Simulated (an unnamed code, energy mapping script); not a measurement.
# MnS2 monolayer: exchange couplings from total energies, part 3 of 3

Wanted: the magnetic order of MnS2 monolayer, its couplings and an estimate of its ordering temperature, by PBE+U (3.4 eV).

PBE with U = 3.4 eV on Mn d, ortho-atomic projectors; plane waves, U on orthogonalised atomic orbitals unless named otherwise, collinear spin, no spin–orbit coupling.

So far. Step 8 (Order 5: parallel, cell C of 9 atoms): The run ends ferromagnetic. For each magnetic atom its energy differs from the parallel run of the first cell by 0.00 meV, an error that one common reference would have brought in. Step 9 (Uncompensated ++− start in cell C (9 atoms)): The run ends ferrimagnetic, 40.16 meV a magnetic atom above the parallel order of its cell (energies taken at zero occupation width, not the printed F).

### Step 10. Parallel start in cell D (12 atoms)

The parallel order again, as the reference for this cell.

input.yaml reads:

```yaml
crystal:
  lattice:
    - [3.362157862, 0.0, 0.0]
    - [-6.724315724, 11.64685648, 0.0]
    - [0.0, 0.0, 17.614128]
  atoms:
    - { symbol: Mn, position: [0.0, 0.0, 0.5], spin: 4.5 }
    - { symbol: Mn, position: [0.0, 0.25, 0.5], spin: 4.5 }
    - { symbol: Mn, position: [0.0, 0.5, 0.5], spin: 4.5 }
    - { symbol: Mn, position: [0.0, 0.75, 0.5], spin: 4.5 }
    - { symbol: S, position: [0.333333333, 0.166666667, 0.574205] }
    - { symbol: S, position: [0.333333333, 0.416666667, 0.574205] }
    - { symbol: S, position: [0.333333333, 0.666666667, 0.574205] }
    - { symbol: S, position: [0.333333333, 0.916666667, 0.574205] }
    - { symbol: S, position: [0.666666667, 0.083333333, 0.425795] }
    - { symbol: S, position: [0.666666667, 0.333333333, 0.425795] }
    - { symbol: S, position: [0.666666667, 0.583333333, 0.425795] }
    - { symbol: S, position: [0.666666667, 0.833333333, 0.425795] }
magnetization:
  spin_polarized: true
kpoints:
  mp_grid: { grid: [12, 3, 1] }
hamiltonian:
  xc: pbe
  hubbard:
    sites:
      - { species: Mn, l: d, u_eff: 3.4 }
      - { site: 0, l: d, u_eff: 3.4, starting_ns: [{ spin: up, occupation_matrix: mn1_major }, { spin: down, occupation_matrix: mn1_minor }] }
      - { site: 1, l: d, u_eff: 3.4, starting_ns: [{ spin: up, occupation_matrix: mn1_major }, { spin: down, occupation_matrix: mn1_minor }] }
      - { site: 2, l: d, u_eff: 3.4, starting_ns: [{ spin: up, occupation_matrix: mn1_major }, { spin: down, occupation_matrix: mn1_minor }] }
      - { site: 3, l: d, u_eff: 3.4, starting_ns: [{ spin: up, occupation_matrix: mn1_major }, { spin: down, occupation_matrix: mn1_minor }] }
    projectors: ortho-atomic
    occupation_matrices:
      mn1_major:
        matrix:
          - [0.991, 0.0, 0.0, 0.0, 0.0]
          - [0.0, 0.835, 0.0, 0.0, -0.107]
          - [0.0, 0.0, 0.835, -0.107, 0.0]
          - [0.0, 0.0, -0.107, 0.919, 0.0]
          - [0.0, -0.107, 0.0, 0.0, 0.919]
      mn1_minor:
        matrix:
          - [0.07, 0.0, 0.0, 0.0, 0.0]
          - [0.0, 0.277, 0.0, 0.0, 0.139]
          - [0.0, 0.0, 0.277, 0.139, 0.0]
          - [0.0, 0.0, 0.139, 0.178, 0.0]
          - [0.0, 0.139, 0.0, 0.0, 0.178]
scf:
  occupations: { method: fermi_dirac, width: 0.07 }
output:
  eigenvalues: true
```

On the command line:

```console
$ dft run input.yaml --threads 4 --pin off --max-ram 8192MiB --backend cpu --events-out ev --progress --plain --runs-dir out
```

Numbers of over 12 decimals in the logs are rounded to 6 here.

Output:

```text
[...]
Crystal: 12 atoms, lattice volume = 689.744 Å³
Basis set: ecut = 420 eV, 13507 PW (Γ)
Bands: 76, of which v1, the nominal top of the filled ones, is band 54 counted from 1 (53 counted from 0)
Symmetry: 16 space group operations
[...]
k-points: 14 of 36
[...]
Starting moments: Σ|m| = 18 μB on 4 of 12 sites
[...]
k-point 1 ↑: bands = [... 50 lower, -3.2232, -3.0734, -2.8618, -2.6397, -2.4619, -2.3789, -2.1012, -1.6849, ... 18 higher]
  k-point 2 ↑: bands = [... 50 lower, -3.4061, -3.2256, -2.8717, -2.8501, -2.3789, -2.3199, -2.2993, -2.0370, ... 18 higher]
  k-point 13 ↓: bands = [... 50 lower, 0.4914, 0.4914, 0.6723, 0.6723, 0.8038, 0.8038, 1.1819, 1.1819, ... 18 higher]
Occupation matrices written to <dir>
[key lines of the parts left out:]
SCF converged after 15 iterations
Magnetization: 12.0015 μB (60.0008 up, 47.9992 down)
Free energy (F): -22810.435265 eV
Fermi energy:    -1.252944 eV
```

It took 28 s on 4 threads of Arm Neoverse V2, shared host; peak memory 2.3 GiB; 1.8 min of CPU time.

The run ends ferromagnetic. For each magnetic atom its energy differs from the parallel run of the first cell by 0.00 meV, an error that one common reference would have brought in.

### Step 11. Compensated ++−− start in cell D (12 atoms)

This order reverses 2 of the 6 neighbours at 3.36 Å, 4 of the 6 neighbours at 5.82 Å and 4 of the 6 neighbours at 6.72 Å, counted for an average magnetic atom.

Edit input.yaml of step 10 so:

```diff
@@ -8,4 +8,4 @@
     - { symbol: Mn, position: [0.0, 0.25, 0.5], spin: 4.5 }
-    - { symbol: Mn, position: [0.0, 0.5, 0.5], spin: 4.5 }
-    - { symbol: Mn, position: [0.0, 0.75, 0.5], spin: 4.5 }
+    - { symbol: Mn, position: [0.0, 0.5, 0.5], spin: -4.5 }
+    - { symbol: Mn, position: [0.0, 0.75, 0.5], spin: -4.5 }
     - { symbol: S, position: [0.333333333, 0.166666667, 0.574205] }
@@ -29,4 +29,4 @@
       - { site: 1, l: d, u_eff: 3.4, starting_ns: [{ spin: up, occupation_matrix: mn1_major }, { spin: down, occupation_matrix: mn1_minor }] }
-      - { site: 2, l: d, u_eff: 3.4, starting_ns: [{ spin: up, occupation_matrix: mn1_major }, { spin: down, occupation_matrix: mn1_minor }] }
-      - { site: 3, l: d, u_eff: 3.4, starting_ns: [{ spin: up, occupation_matrix: mn1_major }, { spin: down, occupation_matrix: mn1_minor }] }
+      - { site: 2, l: d, u_eff: 3.4, starting_ns: [{ spin: up, occupation_matrix: mn1_minor }, { spin: down, occupation_matrix: mn1_major }] }
+      - { site: 3, l: d, u_eff: 3.4, starting_ns: [{ spin: up, occupation_matrix: mn1_minor }, { spin: down, occupation_matrix: mn1_major }] }
     projectors: ortho-atomic
```

Output:

```text
[...]
Crystal: 12 atoms, lattice volume = 689.744 Å³
Basis set: ecut = 420 eV, 13507 PW (Γ)
Bands: 76, of which v1, the nominal top of the filled ones, is band 54 counted from 1 (53 counted from 0)
Symmetry: 4 space group operations
[...]
k-points: 14 of 36
[...]
Starting moments: Σ|m| = 18 μB on 4 of 12 sites
[...]
k-point 1 ↑: bands = [... 50 lower, -2.1955, -1.9925, -1.8845, -1.6014, -0.5802, -0.4297, -0.1029, -0.0193, ... 18 higher]
  k-point 2 ↑: bands = [... 50 lower, -2.4323, -2.1833, -1.8835, -1.5950, -0.5837, -0.4146, -0.3156, -0.2322, ... 18 higher]
  k-point 13 ↓: bands = [... 50 lower, -3.3511, -3.3511, -3.1165, -3.1165, -0.6405, -0.6405, -0.4134, -0.4134, ... 18 higher]
Occupation matrices written to <dir>
[key lines of the parts left out:]
SCF converged after 16 iterations
Magnetization: 0.0000 μB (54.0000 up, 54.0000 down)
Free energy (F): -22810.331430 eV
Fermi energy:    -1.236806 eV
```

It took 17 s on 4 threads; peak memory 2.3 GiB; 65 s of CPU time.

The run ends antiferromagnetic, 24.53 meV a magnetic atom above the parallel order of its cell (energies taken at zero occupation width, not the printed F).

### Step 12. The fit

Each energy difference is a sum of couplings weighted by the pairs that the order reverses. A few near shells are fitted to the differences by least squares. Energies are those extrapolated to zero occupation width, not the free energies F.

The orders side by side; each is measured from the parallel order in the same cell and on the same mesh:

```
                      order  atoms  energy (meV a magnetic atom)  moments (μB)  moments kept as typed  opposed neighbours at 3.36, 5.82, 6.72 Å
         parallel in cell A      6                          0.00          3.28                    yes                                   0, 0, 0
   compensated +− in cell A      6                         72.22          3.18                    yes                                   4, 4, 0
         parallel in cell B      9                          0.00          3.28                    yes                                   0, 0, 0
uncompensated ++− in cell B      9                         52.16  3.14 to 3.21                    yes                                   4, 0, 4
         parallel in cell C      9                          0.00          3.28                    yes                                   0, 0, 0
uncompensated ++− in cell C      9                         40.16  3.18 to 3.23                    yes                             2.67, 4, 2.67
         parallel in cell D     12                          0.00          3.28                    yes                                   0, 0, 0
 compensated ++−− in cell D     12                         24.53          3.22                    yes                                   2, 4, 4
```

The Heisenberg fit (each pair counts twice, positive J is ferromagnetic):

```
 pair  distance (Å)  neighbours  J (meV)
Mn–Mn          3.36           6     8.33
Mn–Mn          5.82           6    0.695
Mn–Mn          6.72           6    -1.81
```

Adding the shell at 8.90 Å gives 8.3, 0.67, -1.8 and 0.050 meV and a mean-field temperature of 334 K, an exact solve that tests nothing.

Limits of this fit: couplings between layers, chains or clusters are absent from the fit or under 2 % of the largest, so temperatures below mark short-range order.

In mean field these couplings order at 335 K.

### Step 13. Finite temperature

Mean field ignores fluctuations and overstates the ordering temperature, so the model is also sampled. The heat capacity peaks where order sets in.

Classical unit spins with these couplings on 30×30×1 copies of a cell that holds the lowest order (900 spins), heat-bath sweeps, cooled from random directions, 1004 sweeps to settle and 3014 measured at each temperature, averaged over 4 runs.

```
T (K)  heat capacity (k_B a spin)
 40.2                        1.02
 68.7                        1.12
  112                        1.25
  140                        1.48
  154                        1.39
  169                        1.48
  211                        1.20
  240                        0.97
  269                        0.78
  297                        0.65
  340                        0.48
  368                        0.41
```

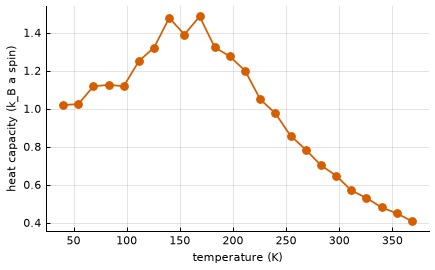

Heat capacity against temperature.

The smoothed heat capacity has a broad peak at 155 K. An isotropic layer has no long-range order above 0 K, so no order parameter is shown.

### Step 14. Summary of results

- lowest order tried: parallel
- largest fitted value, Mn–Mn at 3.36 Å: 8.33 meV
- ordering temperature, mean field: 335 K
- heat-capacity peak, Monte Carlo: 155 K

In words: Of the orders tried, MnS2 monolayer prefers parallel moments under PBE+U (3.4 eV). The largest fitted coupling is the Mn–Mn pair at 3.36 Å, ferromagnetic at 8.3 meV, across a ligand at about 92°. A ferromagnetic sign on a path near 90° is what the Goodenough–Kanamori rules expect, though these runs do not test the mechanism. With 4 differences for 3 couplings the fit misses by 0.17 meV at most, a small part of the spread. In the fitted orders moments change by up to 4.4 % against the parallel run of the same cell, so their size stays put. The fitted couplings above 2 % of the largest link the moments within layers only, where isotropic couplings give no order above 0 K. The peak at 155 K marks where short-range order sets in on this finite lattice; real ordering needs anisotropy.

[Logs and program files are shortened in this print: banners, set-up blocks, solver, clock and traceback lines can be left out without a mark of their own.]

[Logs are printed without paths, hosts, clocks, repeated set-up lines and the standing remarks that a program may print on its own settings, such as how far it seeks lower states.]

[Hosts, paths, dates, database ids (printed as entryN), source tags and the programs' standing remarks are cut or masked in the printed files.]

[Where a cell is said to come from a database of computed structures, the database is the Materials Project.]
